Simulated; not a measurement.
**GeH4O2Si: a spread of methods and bases**

How do the results and run time of GeH4O2Si respond when the settings are drawn wide?

The runs use an electronic-structure code, Gaussian basis; the settings change from run to run.

## 1. The relaxed structure

The geometry comes from an earlier relaxation with PBE0-D4 in a triple-zeta def2 set; it is a stationary point, not always the lowest conformer.

SMILES `[OH][Ge][O][SiH3]`, 8 atoms, charge 0, spin multiplicity 1.

Atoms are counted from 1 here; the program's logs count them from 0.

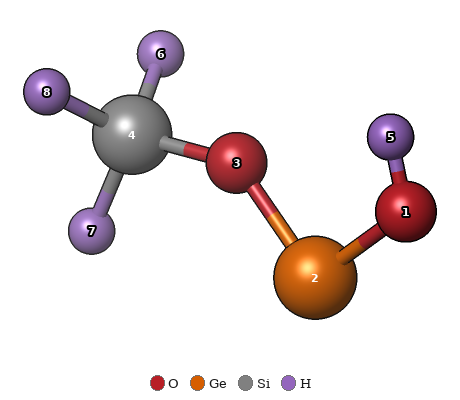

The structure; oxygen red, germanium orange, silicon grey, hydrogen purple; atoms are numbered from 1 in the order of the file.

## 2. B2PLYP/cc-pVDZ

Set apart from the defaults: coordinates scaled by 0.92.

in.yaml

```yaml
crystal:
  periodic: [false, false, false]
  atoms:
    - {symbol: O, position_ang: [1.297296, 2.304861, 0.137559]}
    - {symbol: Ge, position_ang: [1.494017, 0.830350, -0.534891]}
    - {symbol: O, position_ang: [0.077526, 0.184225, 0.028519]}
    - {symbol: Si, position_ang: [-0.657931, -1.130768, -0.052108]}
    - {symbol: H, position_ang: [0.540224, 2.371074, 0.594889]}
    - {symbol: H, position_ang: [-1.882275, -0.936530, -0.627875]}
    - {symbol: H, position_ang: [0.044675, -2.037508, -0.802902]}
    - {symbol: H, position_ang: [-0.828708, -1.638330, 1.205472]}
basis:
  gaussian: {orbitals: cc-pVDZ}
hamiltonian: {xc: {name: B2PLYP}}
output: {forces: true}
```

Started as:

```bash
dft run in.yaml --threads 4 --pin off --events-out ev --progress --plain --max-ram 10444MiB
```

Standard output (excerpt; [...] marks lines left out):

```text
Functional definition: B2PLYP
  name "B2PLYP"
  cite "Grimme, J. Chem. Phys. 124, 034108 (2006) doi:10.1063/1.2148954"
  cite "Becke, Phys. Rev. A 38, 3098 (1988) doi:10.1103/PhysRevA.38.3098"
  cite "Lee, Yang & Parr, Phys. Rev. B 37, 785 (1988) doi:10.1103/PhysRevB.37.785"
[...]
941 factors; integrals over basis functions are off by at most 1.2e-3 eV
[...]
mean field -68530.91061141 eV, -2518.4645130498 hartree, gradient 3.9e-6 eV, S^2 0.000000; 0 other end points of the search recorded, 0 dependent functions left out
16 core orbitals not correlated: weight in the atoms' cores, before any rotation towards them, 1.000 or more for the frozen orbitals, at most 0.000 for the correlated occupied ones
reference -68530.91076769 eV, -2518.4645187929 hartree; 17, 17 occupied and 60, 60 virtual orbitals, 941 factors
second order -18.62787691 eV of doubles, -0.00000000 eV of singles
[...]
Total energy: -68535.94029446 eV, -2518.6493504924 hartree
Atom 0 at     1.297296     2.304861     0.137559 Å, force     4.052787     5.119360    -0.368770 eV/Å
Atom 1 at     1.494017     0.830350    -0.534891 Å, force     5.981477    -3.050652    -4.574349 eV/Å
Atom 2 at     0.077526     0.184225     0.028519 Å, force    -0.747514     4.755690     2.238888 eV/Å
Atom 3 at    -0.657931    -1.130768    -0.052108 Å, force    -2.784681    -4.673384    -0.188387 eV/Å
Atom 4 at     0.540224     2.371074     0.594889 Å, force    -4.792239     0.758546     3.024022 eV/Å
Atom 5 at    -1.882275    -0.936530    -0.627875 Å, force    -2.748822     0.325948    -1.267685 eV/Å
Atom 6 at     0.044675    -2.037508    -0.802902 Å, force     1.474873    -2.020883    -1.621057 eV/Å
Atom 7 at    -0.828708    -1.638330     1.205472 Å, force    -0.435881    -1.214625     2.757339 eV/Å
Dipole moment:    -0.155987    -0.013763     0.083772 e Å
```

Run time: 3.7 s. Hardware: 4 threads of Arm Neoverse V1, shared host.

Largest force 8.125 eV/Å, dipole 0.85 D.

## 3. PBE/aug-cc-pVTZ

Options: atoms shaken by 0.08 Å, D3(BJ) with three-body dispersion.

in.yaml

```yaml
crystal:
  periodic: [false, false, false]
  atoms:
    - {symbol: O, position_ang: [1.290891, 2.535667, 0.133203]}
    - {symbol: Ge, position_ang: [1.647873, 0.907053, -0.561388]}
    - {symbol: O, position_ang: [0.109422, 0.185855, 0.033366]}
    - {symbol: Si, position_ang: [-0.858591, -1.163875, -0.033065]}
    - {symbol: H, position_ang: [0.679090, 2.607457, 0.825374]}
    - {symbol: H, position_ang: [-2.039925, -0.995329, -0.659419]}
    - {symbol: H, position_ang: [0.134344, -2.261151, -0.805386]}
    - {symbol: H, position_ang: [-0.962999, -1.935286, 1.304574]}
basis:
  gaussian: {orbitals: aug-cc-pVTZ}
hamiltonian: {xc: {name: PBE}, dispersion: d3bjatm}
output: {forces: true}
```

Same command.

Standard output (excerpt; [...] marks lines left out):

```text
Functional definition: PBE
  name "PBE"
  cite "Perdew, Burke & Ernzerhof, Phys. Rev. Lett. 77, 3865 (1996) doi:10.1103/PhysRevLett.77.3865"
  parent pbe
[...]
1463 factors; their error is unknown
[...]
mean field -68542.80090433 eV, -2518.9014732549 hartree, gradient 1.2e-5 eV, S^2 0.000000; 0 other end points of the search recorded, 0 dependent functions left out
[...]
reference -68542.80097094 eV, -2518.9014757027 hartree; 33, 33 occupied and 260, 260 virtual orbitals, 1463 factors
Total energy: -68542.95620590 eV, -2518.9071804826 hartree
Atom 0 at     1.290891     2.535667     0.133203 Å, force     2.297240     0.009497    -1.915999 eV/Å
Atom 1 at     1.647873     0.907053    -0.561388 Å, force    -0.145586     0.361866     0.044737 eV/Å
Atom 2 at     0.109422     0.185855     0.033366 Å, force    -0.862298    -0.062844     0.400280 eV/Å
Atom 3 at    -0.858591    -1.163875    -0.033065 Å, force     5.214521    -2.764217     1.205731 eV/Å
Atom 4 at     0.679090     2.607457     0.825374 Å, force    -1.887748    -0.002978     1.739434 eV/Å
Atom 5 at    -2.039925    -0.995329    -0.659419 Å, force    -2.997799     0.615989    -1.526923 eV/Å
Atom 6 at     0.134344    -2.261151    -0.805386 Å, force    -1.366428     1.057574     0.476542 eV/Å
Atom 7 at    -0.962999    -1.935286     1.304574 Å, force    -0.251902     0.785113    -0.423801 eV/Å
Dipole moment:    -0.111617    -0.056018     0.045775 e Å
```

Wall time 4.6 s (4 threads of Arm Neoverse V1, shared host); peak memory 0.47 GiB.

Largest force 6.024 eV/Å, dipole 0.64 D.

## 4. RPA/aug-cc-pVTZ

Options: charge -1, multiplicity 2, restricted open-shell orbitals, atoms shaken by 0.15 Å, a point charge of -1.00 e beside it, high accuracy.

in.yaml

```yaml
crystal:
  periodic: [false, false, false]
  atoms:
    - {symbol: O, position_ang: [1.409293, 2.580605, 0.217060]}
    - {symbol: Ge, position_ang: [1.521290, 0.800598, -0.732968]}
    - {symbol: O, position_ang: [0.185893, 0.202643, 0.054963]}
    - {symbol: Si, position_ang: [-1.027197, -1.018661, -0.270105]}
    - {symbol: H, position_ang: [0.507801, 2.537728, 0.602972]}
    - {symbol: H, position_ang: [-1.917603, -1.091694, -0.573280]}
    - {symbol: H, position_ang: [-0.029935, -2.084562, -1.064800]}
    - {symbol: H, position_ang: [-1.054598, -1.736921, 1.284334]}
basis:
  gaussian: {orbitals: aug-cc-pVTZ, point_charges: [{charge: -1.00, position_ang: [4.824, 0.850, 0.951]}]}
total_charge: -1
magnetization: {spin_polarized: false, initial_magnetization: 1}
hamiltonian: {xc: {name: HSE06}}
correlation: {method: rpa}
accuracy: high
```

The command is unchanged.

Standard output (excerpt; [...] marks lines left out):

```text
Functional definition: HSE06
  name "HSE06"
  cite "Heyd, Scuseria & Ernzerhof, J. Chem. Phys. 118, 8207 (2003) doi:10.1063/1.1564060"
  cite "Krukau, Vydrov, Izmaylov & Scuseria, J. Chem. Phys. 125, 224106 (2006) doi:10.1063/1.2404663"
  cite "Heyd & Scuseria, J. Chem. Phys. 120, 7274 (2004) doi:10.1063/1.1668634"
  cite "Ernzerhof & Perdew, J. Chem. Phys. 109, 3313 (1998) doi:10.1063/1.476928"
  cite "Perdew, Burke & Ernzerhof, Phys. Rev. Lett. 77, 3865 (1996) doi:10.1103/PhysRevLett.77.3865"
  parent pbe
[...]
  # The whole range is PBE's own exchange, as in plane waves. The composition of these papers is wPBEh.
[...]
4534 factors; integrals over basis functions are off by at most 4.1e-9 eV
178 factors; integrals over basis functions are off by at most 1.8e-9 eV
[...]
mean field -68534.77681839 eV, -2518.6065935358 hartree, gradient 2.4e-8 eV, S^2 0.750000; 12 other end points of the search recorded, 0 dependent functions left out
[...]
16 core orbitals not correlated: weight in the atoms' cores, before any rotation towards them, 1.000 or more for the frozen orbitals, at most 0.000 for the correlated occupied ones
reference -68467.12192851 eV, -2516.1203221906 hartree; 18, 17 occupied and 259, 260 virtual orbitals, 4534 factors
Total energy: -68500.77978391 eV, -2517.3572255626 hartree
```

Run time: 4.9 min. Hardware: 4 threads of Arm Neoverse V1, shared host; peak memory 3.5 GiB.

## 5. rPW86-PBE/STO-3G

Set apart from the defaults: charge +1, multiplicity 2, D3(BJ) with three-body dispersion, high accuracy.

in.yaml

```yaml
crystal:
  periodic: [false, false, false]
  atoms:
    - {symbol: O, position_ang: [1.410104, 2.505284, 0.149521]}
    - {symbol: Ge, position_ang: [1.623931, 0.902554, -0.581403]}
    - {symbol: O, position_ang: [0.084268, 0.200244, 0.030999]}
    - {symbol: Si, position_ang: [-0.715142, -1.229096, -0.056639]}
    - {symbol: H, position_ang: [0.587200, 2.577255, 0.646618]}
    - {symbol: H, position_ang: [-2.045951, -1.017967, -0.682473]}
    - {symbol: H, position_ang: [0.048560, -2.214682, -0.872720]}
    - {symbol: H, position_ang: [-0.900770, -1.780793, 1.310296]}
basis:
  gaussian: {orbitals: STO-3G}
total_charge: 1
magnetization: {spin_polarized: true, initial_magnetization: 1}
hamiltonian: {xc: {name: rPW86-PBE}, dispersion: d3bjatm}
accuracy: high
```

Launched as before.

Standard output:

```text
Functional definition: rPW86-PBE
  name "rPW86-PBE"
  cite "Murray, Lee & Langreth, J. Chem. Theory Comput. 5, 2754 (2009) doi:10.1021/ct900365q"
  cite "Perdew, Burke & Ernzerhof, Phys. Rev. Lett. 77, 3865 (1996) doi:10.1103/PhysRevLett.77.3865"
  parent pbe
  exchange = rpw86_x
  correlation = pbe_c
721 factors; integrals over basis functions are off by at most 1.6e-8 eV
mean field evaluation 1: about -67524.9521 eV, gradient 2.3e2 eV
mean field evaluation 2: about -67625.6332 eV, gradient 8.7e1 eV
mean field evaluation 4: about -67740.9518 eV, gradient 5.9e1 eV
mean field evaluation 8: about -67769.0507 eV, gradient 3.8e1 eV
mean field evaluation 16: about -67784.1710 eV, gradient 5.4e-2 eV
mean field evaluation 32: about -67783.8302 eV, gradient 4.1e0 eV
mean field -67784.17122848 eV, -2491.0223468851 hartree, gradient 3.3e-8 eV, S^2 0.751857; 6 other end points of the search recorded, 0 dependent functions left out
reference -67784.17123849 eV, -2491.0223472530 hartree; 33, 32 occupied and 8, 9 virtual orbitals, 721 factors
Total energy: -67784.33003081 eV, -2491.0281827630 hartree
```

Wall time 7 s (4 threads of Arm Neoverse V1, shared host); peak memory 0.49 GiB.

⟨S²⟩ 0.752.

## 6. RPBE/cc-pVTZ-DK

Set apart from the defaults: unrestricted orbitals, a point charge of 2.00 e beside it.

Changes to in.yaml since step 5:

```diff
@@ -12,6 +12,5 @@
 basis:
-  gaussian: {orbitals: STO-3G}
-total_charge: 1
-magnetization: {spin_polarized: true, initial_magnetization: 1}
-hamiltonian: {xc: {name: rPW86-PBE}, dispersion: d3bjatm}
-accuracy: high
+  gaussian: {orbitals: cc-pVTZ-DK, point_charges: [{charge: 2.00, position_ang: [5.235, 0.829, -0.045]}]}
+magnetization: {spin_polarized: true, initial_magnetization: 0}
+hamiltonian: {xc: {name: RPBE}}
+output: {forces: true}
```

The command is unchanged.

Standard output (excerpt; [...] marks lines left out):

```text
Functional definition: RPBE
  name "RPBE"
  cite "Hammer, Hansen & Nørskov, Phys. Rev. B 59, 7413 (1999) doi:10.1103/PhysRevB.59.7413"
  cite "Perdew, Burke & Ernzerhof, Phys. Rev. Lett. 77, 3865 (1996) doi:10.1103/PhysRevLett.77.3865"
[...]
1216 factors; their error is unknown
[...]
mean field -69170.84567988 eV, -2541.9816930523 hartree, gradient 3.4e-5 eV, S^2 0.000000; 0 other end points of the search recorded, 0 dependent functions left out
[...]
reference -69170.84572246 eV, -2541.9816946174 hartree; 33, 33 occupied and 160, 160 virtual orbitals, 1216 factors
Total energy: -69170.84572246 eV, -2541.9816946174 hartree
Relativity: scalar
Atom 0 at     1.410104     2.505284     0.149521 Å, force     1.122488     0.215011    -0.324229 eV/Å
Atom 1 at     1.623931     0.902554    -0.581403 Å, force     0.354298    -0.392981     0.983854 eV/Å
Atom 2 at     0.084268     0.200244     0.030999 Å, force     1.941187     1.810022    -0.368873 eV/Å
Atom 3 at    -0.715142    -1.229096    -0.056639 Å, force    -1.539961    -2.135836    -0.261125 eV/Å
Atom 4 at     0.587200     2.577255     0.646618 Å, force    -0.698583     0.148379     0.235360 eV/Å
Atom 5 at    -2.045951    -1.017967    -0.682473 Å, force    -0.040820     0.171355    -0.074920 eV/Å
Atom 6 at     0.048560    -2.214682    -0.872720 Å, force     0.259763    -0.022119    -0.104084 eV/Å
Atom 7 at    -0.900770    -1.780793     1.310296 Å, force     0.132426     0.095402     0.233287 eV/Å
Dipole moment:    -1.290104    -0.289062    -0.004835 e Å
```

Wall time 3.5 s (4 threads of Arm Neoverse V1, shared host); peak memory 0.29 GiB.

Largest force 2.680 eV/Å, dipole 6.35 D, ⟨S²⟩ 0.000.

(Part 1 of 2 ends here.)
